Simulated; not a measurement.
# The substitutional impurity Mg_Ga in GaN (F-43m) at charge +1, part 2 of 2

Wanted: the geometry of Mg_Ga at charge +1 in GaN (F-43m), and the states that it brings. We take a cell of 54 host atoms with 1 Ga taken out and 1 Mg put in.

Plane-wave PAW DFT, r2SCAN; relaxation and single points of a defect supercell at fixed charge in a uniform background.

So far: Starting point; Relaxation, r2SCAN.

### 2. Relaxation, r2SCAN (continued)

Level of this step: plane-wave PAW DFT, r2SCAN; relaxation of all atoms of a defect supercell at fixed charge in a uniform background; PAW set soft_1.

Relaxation path:

| step | energy less that of the first step (eV) | largest force component (eV/Å) |
| --- | --- | --- |
| 1 | 0.0000 | 2.1050 |
| 2 | -1.1078 | 1.0992 |
| 3 | -1.5256 | 0.0560 |
| 4 | -1.5261 | 0.0248 |
| 5 | -1.5266 | 0.0099 |

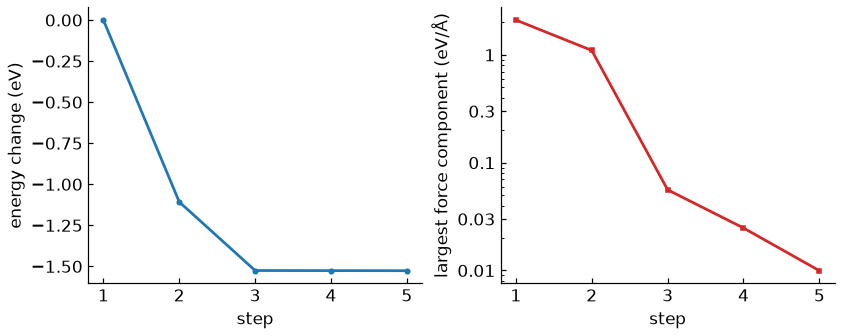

Energy and largest force along the relaxation.

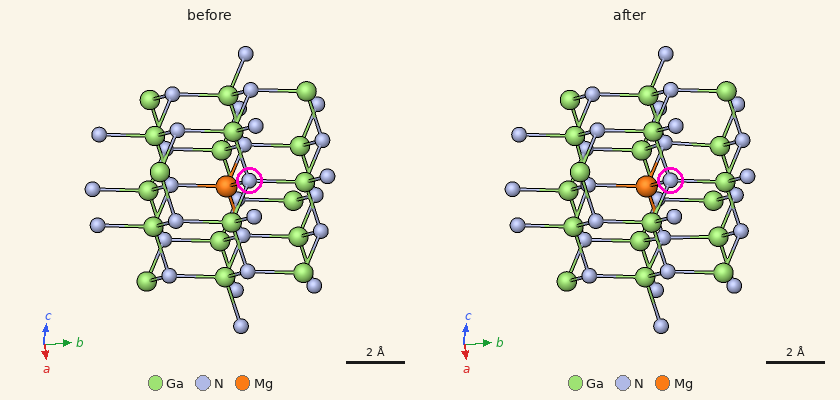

Before and after: the atoms that start within 5 Å of the centre. N36, which moves most, is ringed if it is among them.

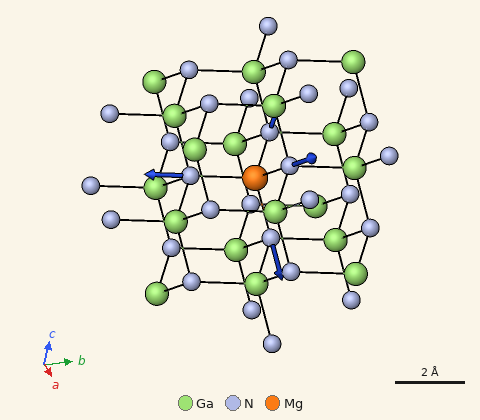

Displacements in the relaxation from the typed sites near the centre, exaggerated, the mean shift taken out; the longest in the cell stands for 0.10 Å.

The atoms that moved most (Å, from the sites as typed, ahead of the random displacement, the mean shift of all atoms taken out):

| atom | dx | dy | dz | length |
| --- | --- | --- | --- | --- |
| N36 | 0.059 | 0.059 | 0.059 | 0.103 |
| N18 | 0.054 | -0.054 | -0.054 | 0.093 |
| N30 | -0.054 | 0.054 | -0.054 | 0.093 |
| N34 | -0.053 | -0.054 | 0.054 | 0.093 |
| Ga23 | 0.003 | -0.005 | 0.003 | 0.006 |
| Ga31 | 0.002 | 0.003 | -0.005 | 0.006 |
| Ga53 | -0.005 | 0.002 | 0.002 | 0.006 |

The largest force component ends at 0.0099 eV/Å, within the tolerance of 0.02 eV/Å. The energy fell by 1.53 eV, counted from the randomly displaced start.

Neighbours of Mg35 at the end:

| atom | distance (Å) |
| --- | --- |
| N30 | 2.041 |
| N34 | 2.041 |
| N18 | 2.041 |
| N36 | 2.050 |
| Ga29 | 3.179 |
| Ga33 | 3.179 |
| Ga17 | 3.179 |
| Ga47 | 3.181 |
| Ga25 | 3.181 |
| Ga51 | 3.181 |
| Ga13 | 3.181 |
| Ga21 | 3.181 |
| Ga5 | 3.182 |
| Ga53 | 3.184 |
| Ga31 | 3.184 |
| Ga23 | 3.184 |

### 3. Single point on the relaxed structure

This run also reports how far each state near the gap is spread, and the spin density at the nuclei.

Input file qp1_M2.point/input.yaml:

```yaml
crystal:
  checkpoint: "../qp1_M2.relax.run"
  host: checkpoint
total_charge: 1
basis:
  ecutwfc: 500
  xc_grid: 2
hamiltonian:
  xc: r2scan
  pseudopotentials: { kind: paw, paw: { folder: soft_1 } }
kpoints:
  mp_grid: { grid: [2, 2, 2], shift: [0.5, 0.5, 0.5] }
magnetization:
  spin_polarized: true
  initial_magnetization: 2
  spin_locking: { lock_magnetization: hard }
scf:
  occupations: { method: fermi_dirac, width: 0.01 }
  max_iter: 80
output:
  forces: true
  eigenvalues: true
  charged_corrections:
    epsilon: 6.0
    static_epsilon: 10.56
    defect_position: [0.333333, 0.666667, 0.666667]
  eigenstates: { localisation: true }
  populations: true
  efg: {}
checkpoint:
  read: "../qp1_M2.relax.run"
  write: "../qp1_M2.point.run"
  compress: false
  write_wavefunctions: false
  write_every: 100000
```

Launch:

```bash
$ dft run input.yaml --threads 4 --pin off --max-ram 15073MiB --backend cpu --events-out ev --progress --plain --runs-dir out
```

Numbers of over 12 decimals in the logs are rounded to 6 here.

Output:

```text
[...]
crystal.checkpoint: the structure is that of <dir>, a `relax` run, at its step 5: its result, under r2scan at a charge of 1 e; 54 atoms read, 0 with a starting moment; crystal.structure_sha256 for this input is
[...]
Crystal: 54 atoms, lattice volume = 614.353 Å³
Basis set: ecut = 500 eV, 15593 PW (Γ), exchange–correlation on 144×144×144 points (8 copies of the dense FFT grid, shifted against one another)
Bands: 296, of which v1, the nominal top of the filled ones, is band 241 counted from 1 (240 counted from 0)
Symmetry: 1 space group operations
[...]
k-points: 4 of 8 (time reversal used)
[...]
Stability of the state it starts from, as read at its close in the collinear treatment: not read, because the mixer in use, unlike msr1, does not test its closes by its own steps (another_mixer); its run was given moments
Starting moments: Σ|m| = 2 μB on 54 of 54 sites; this step starts from the density that it was given
[...]
SCF iter   2: F=-110906.087577 eV  HF=-110906.087577 eV  |F-HF|=6.96e-9  |Δ(HF+E_count)|=   3.77e-9  Δρ=8.57e-7 (↑7.82e-7 ↓8.57e-7)  dr2=2.06e-8  dr2_τ=8.82e-11  dr2_m=8.51e-11  M=2.000 μB ∫|m|=2.410 μB  ethr=1.03e-11  ⟨swp⟩=1.4  Hψ=6503  notcnv=0
SCF 1 converged in 2 iterations: F = -110906.087577 eV  dr2 = 2.06e-8
[...]
this state was not tested for a lower state beside it, because the mixer in use, unlike msr1, does not test its closes by its own steps (another_mixer; see scf.mixing.algorithm and scf.lower_state_search)
SCF converged after 2 iterations
Magnetization: 2.0000 μB (242.0000 up, 240.0000 down)
Absolute magnetization: 2.4124 μB (∫|ρ↑−ρ↓|, with the PAW one-centre terms)
[...]
Per-site moments (μB) at R_I (Å): [(0.00081397, 0.803268), (0.029380, 0.802457), (0.000796495, 0.802899), [... 51 left out ...]
Free energy (F): -110906.087577 eV
[...]
Internal energy: -110906.087523 eV  (E = F + TS)
E sigma→0 (E₀):  -110906.087550 eV
Entropy (-TS):   -0.000054 eV (-0.001 meV/atom)
Fermi energy:    9.137964 (↑ 10.680362, ↓ 9.034383) eV
[...]
--- Forces (eV/Å), atoms counted from 1 ---
  atom   1  Ga     0.00058017    -0.00081743    -0.00057826
  atom   2  N      0.00022935     0.00183637     0.00152992
  [... 15 atoms left out ...]
  atom  18  N      0.00263985     0.00454377     0.00377865
  [... 10 atoms left out ...]
  atom  29  Ga    -0.00139439    -0.00111486    -0.00280223
  atom  30  N      0.00276736     0.00479680     0.00462791
  [... 2 atoms left out ...]
  atom  33  Ga    -0.00158550     0.00067215    -0.00493667
  atom  34  N      0.00168145     0.00492319     0.00401522
  atom  35  Mg    -0.00257699    -0.00968257    -0.00677578
  atom  36  N      0.00278977     0.00432135     0.00251439
  [... 10 atoms left out ...]
  atom  47  Ga     0.00152209    -0.00050452     0.00136801
  [... 3 atoms left out ...]
  atom  51  Ga     0.00331894     0.00091894     0.00084816
  [... 1 atom left out ...]
  atom  53  Ga     0.00087051    -0.00199779    -0.00042979
  [... 1 atom left out ...]
  max |Σ_I F_I| component: 4.70e-3 eV/Å
--- PAW observables at the nuclei: V_zz in 10²¹ V/m², potentials from the cell's mean, atoms counted from 1 ---
  [... 34 lines on atoms farther from the defect left out ...]
  atom  18  N  V_zz =    -1.820293   η = 0.0475   by run symmetry: allowed
            electrostatic potential = -517.918091 V   contact ρ = 1412.720768 e/Å³   contact ρ_s (e/Å³): all electrons +0.162873, valence +0.385146
  [... 20 lines on atoms farther from the defect left out ...]
  atom  29  Ga V_zz =    -1.776623   η = 0.5073   by run symmetry: allowed
[...]
atom  30  N  V_zz =    -1.827342   η = 0.0473   by run symmetry: allowed
[...]
atom  33  Ga V_zz =    -1.771340   η = 0.4878   by run symmetry: allowed
[...]
atom  34  N  V_zz =    -1.825175   η = 0.0465   by run symmetry: allowed
[...]
atom  35  Mg V_zz =    +0.162133   η = 0.0633   by run symmetry: allowed
[...]
atom  36  N  V_zz =    -1.101492   η = 0.0004   by run symmetry: allowed
[...]
atom  47  Ga V_zz =    -1.710622   η = 0.3405   by run symmetry: allowed
[...]
atom  51  Ga V_zz =    -1.708660   η = 0.3453   by run symmetry: allowed
[...]
atom  53  Ga V_zz =    -1.544570   η = 0.6704   by run symmetry: allowed
[...]
--- Charged-cell corrections in eV (Makov–Payne, q = +1.000 e, ε = 6.000 of the electrons, 10.560 with the ions) ---
[...]
E_corr1          = +0.407697  (monopole, q²α_M/2εL)
  F Makov-Payne    = n/a  (the rows are of the electrons' constant alone; dft place-levels tells what screens the charge)
[...]
--- Band table (eV; the first three rows and the last of 8) ---
[...]
[... further k-points left out ...]
--- Löwdin populations: 54 sites ---
  site symbol       q [e]    m [muB]
     0     Ga     12.1489    -0.0062
     1      N      5.7855     0.0391
  [... 15 atoms left out ...]
    17      N      5.9207     0.2104
  [... 10 atoms left out ...]
    28     Ga     12.1713    -0.0152
    29      N      5.9209     0.2099
  [... 2 atoms left out ...]
    32     Ga     12.1713    -0.0152
    33      N      5.9209     0.2100
    34     Mg      8.3762    -0.0117
    35      N      5.9049     0.2527
  [... 10 atoms left out ...]
    46     Ga     12.1719    -0.0154
  [... 3 atoms left out ...]
    50     Ga     12.1719    -0.0154
  [... 1 atom left out ...]
    52     Ga     12.1713    -0.0174
  [... 1 atom left out ...]
  spilling = 0.001749 (of n_electrons = 482.000000)
```

Elapsed: 2.1 min, on 4 threads of Arm Neoverse V1, shared host; peak memory 4.8 GiB; 7.8 min of CPU time.

States next to the filling edge at the first k-point, on the run's own zero (eigenstates.tsv). The participation number counts the atoms that a state is spread over, of 54; bands count from 0.

| spin | band | energy (eV) | occupation | participation | largest share on | share |
| --- | --- | --- | --- | --- | --- | --- |
| down | 234 | 8.586 | 1.00 | 31.5 | N18 | 0.05 |
| down | 235 | 8.699 | 1.00 | 28.0 | N12 | 0.07 |
| down | 236 | 8.699 | 1.00 | 28.0 | N28 | 0.07 |
| down | 237 | 8.827 | 1.00 | 7.1 | N36 | 0.34 |
| down | 238 | 8.949 | 1.00 | 21.6 | N34 | 0.13 |
| down | 239 | 8.949 | 1.00 | 21.6 | N18 | 0.14 |
| down | 240 | 9.348 | 0.00 | 24.1 | N30 | 0.10 |
| down | 241 | 9.349 | 0.00 | 24.1 | N18 | 0.12 |
| down | 242 | 12.256 | 0.00 | 52.8 | N2 | 0.02 |
| down | 243 | 13.985 | 0.00 | 52.5 | Ga37 | 0.03 |
| down | 244 | 14.054 | 0.00 | 50.3 | Ga27 | 0.03 |
| up | 236 | 8.524 | 1.00 | 25.5 | N18 | 0.08 |
| up | 237 | 8.524 | 1.00 | 25.5 | N30 | 0.11 |
| up | 238 | 8.737 | 1.00 | 31.2 | N34 | 0.08 |
| up | 239 | 8.737 | 1.00 | 31.3 | N18 | 0.07 |
| up | 240 | 9.163 | 1.00 | 35.6 | N34 | 0.04 |
| up | 241 | 9.163 | 1.00 | 35.6 | N18 | 0.04 |
| up | 242 | 12.191 | 0.00 | 52.9 | N2 | 0.02 |
| up | 243 | 13.938 | 0.00 | 52.9 | Ga37 | 0.02 |
| up | 244 | 14.038 | 0.00 | 50.7 | Ga49 | 0.03 |
| up | 245 | 14.042 | 0.00 | 50.4 | Ga27 | 0.03 |
| up | 246 | 14.042 | 0.00 | 50.4 | Ga11 | 0.03 |

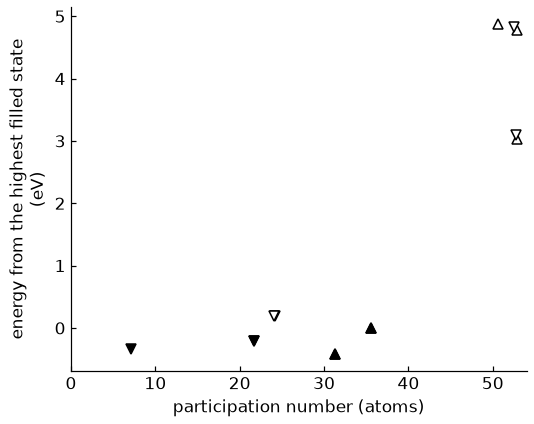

States next to the filling edge at the first k-point: energy against spread. Filled marks are occupied, open marks empty; triangles up and down are the spins.

Under r2SCAN at the first k-point of a 2×2×2 shifted mesh, the highest filled state is spin up, spread over 36 of 54 atoms, and the lowest empty one, 0.19 eV above it, is spin down, spread over 24 of 54 atoms.

Löwdin populations of the atoms near the centre, and their excess over far atoms of the same element, which can also hold differences between inequivalent host sites (the log counts sites from 0):

| atom | distance from the centre (Å) | electrons | excess |
| --- | --- | --- | --- |
| Mg35 | 0.01 | 8.376 | - |
| N30 | 2.04 | 5.921 | 0.143 |
| N34 | 2.04 | 5.921 | 0.143 |
| N36 | 2.05 | 5.905 | 0.127 |
| N18 | 2.05 | 5.921 | 0.143 |
| Ga47 | 3.17 | 12.172 | 0.024 |
| Ga51 | 3.17 | 12.172 | 0.024 |
| Ga53 | 3.18 | 12.171 | 0.023 |

The largest moments in the atoms' spheres: N36 0.18, N18 0.15, N34 0.15, N30 0.15, N54 0.10, N24 0.10 μB.

Isotropic hyperfine couplings from the contact spin densities (Fermi contact term with core polarisation, no dipolar part), the largest:

| atom | isotope | distance from the centre (Å) | contact spin density (e/Å³) | A (MHz) |
| --- | --- | --- | --- | --- |
| Ga23 | 69Ga | 3.19 | -0.679 | -54.1 |
| Ga53 | 69Ga | 3.18 | -0.679 | -54.1 |
| Ga31 | 69Ga | 3.18 | -0.679 | -54.1 |
| Ga17 | 69Ga | 3.19 | -0.604 | -48.2 |
| Ga33 | 69Ga | 3.18 | -0.604 | -48.1 |
| Ga29 | 69Ga | 3.18 | -0.603 | -48.1 |
| Ga13 | 69Ga | 3.19 | -0.592 | -47.2 |
| Ga5 | 69Ga | 3.19 | -0.592 | -47.2 |
| Ga21 | 69Ga | 3.18 | -0.591 | -47.1 |
| Ga51 | 69Ga | 3.17 | -0.591 | -47.1 |

From the caveats of place-levels on the r2SCAN run of this state at a 2×2×2 shifted mesh, each cut to its opening words:

- charge +1 (2 μB): it parts from the run at its places by a charge that spreads by about 1.7 Å along one vector (1.3 Å or more is wide), by its potential at epsilon 6, taken for [...]
- charge +1 (2 μB): its alignment with the host at atomic sites is doubtful: the mean over the far sites moves by -0.0880 eV from their farther parts to their nearer, more than [...]
- charge +1 (2 μB): its moments are held at its close (magnetization.spin_locking), by a field of 0.025 eV a Bohr magneton, and its energy and levels are of the state that this [...]
- charge +1 (2 μB): flagged: stability check not made

### 4. Summary of results

| Quantity | Value |
| --- | --- |
| charge | +1 |
| total moment | 2.00 μB, locked in the input |
| energy over the lowest state of this charge, uncorrected | 0.04 eV |
| energy gained in the first finished relaxation of this state as set up | 1.53 eV, from the randomly displaced start |
| largest displacement from the ideal sites | 0.10 Å |
| neighbours of Mg35 | N 2.04, N 2.04, N 2.04, N 2.05, Ga 3.18, Ga 3.18, Ga 3.18, Ga 3.18, Ga 3.18, Ga 3.18, Ga 3.18, Ga 3.18, Ga 3.18, Ga 3.18 Å |
| move of Mg35 off its site | 0.00 Å |
| highest filled state at the first k-point | spin up, spread over 36 of 54 atoms |
| lowest empty state at the first k-point | 0.19 eV above it, spin down, spread over 24 of 54 atoms |
| largest moment in an atom's sphere | 0.18 μB on N36 |

At charge +1 the cell relaxes by 1.53 eV from its start (a figure that depends in part on that start) in its first finished relaxation; after the last one (r2SCAN) atoms stand up to 0.10 Å from the ideal sites; at the first k-point the highest filled state is spread over 36 of 54 atoms and the lowest empty one lies 0.19 eV above it. place-levels (r2SCAN) holds charge +1 at 0 μB (lowest) and 2 μB (0.07 eV over the lowest), and puts (+1/0) at 0.00 eV (with band filling) above the valence top, with a gap of 2.17 eV. Another run of this charge, with another spin or start, lies 0.04 eV lower under r2SCAN at a 2×2×2 shifted mesh, a margin that sampling or further relaxation can turn. The energy fell by 1.527 eV from the randomly displaced start; against the sites as typed, N36 ends farthest off, by 0.10 Å, once the mean shift is taken out. Under r2SCAN the spin or a carrier reads as spread out; as far as it is, those hyperfine couplings shrink as the cell grows and aren't those of a centre alone. Keep in mind: r2SCAN makes the gap too small and tends to spread out bound carriers.

[Logs are printed without paths, hosts, clocks, repeated set-up lines and the standing remarks that a program may print on its own settings, such as how far it seeks lower states.]

[Hosts, paths, dates, database ids (printed as entryN), source tags and the programs' standing remarks are cut or masked in the printed files.]

[A defect's name tells the site on which it was built; relaxed atoms can leave that site.]

[For some hosts the program warned that the k-mesh of the response run may be too coarse for force constants and the static dielectric constant; such warnings are not shown here.]
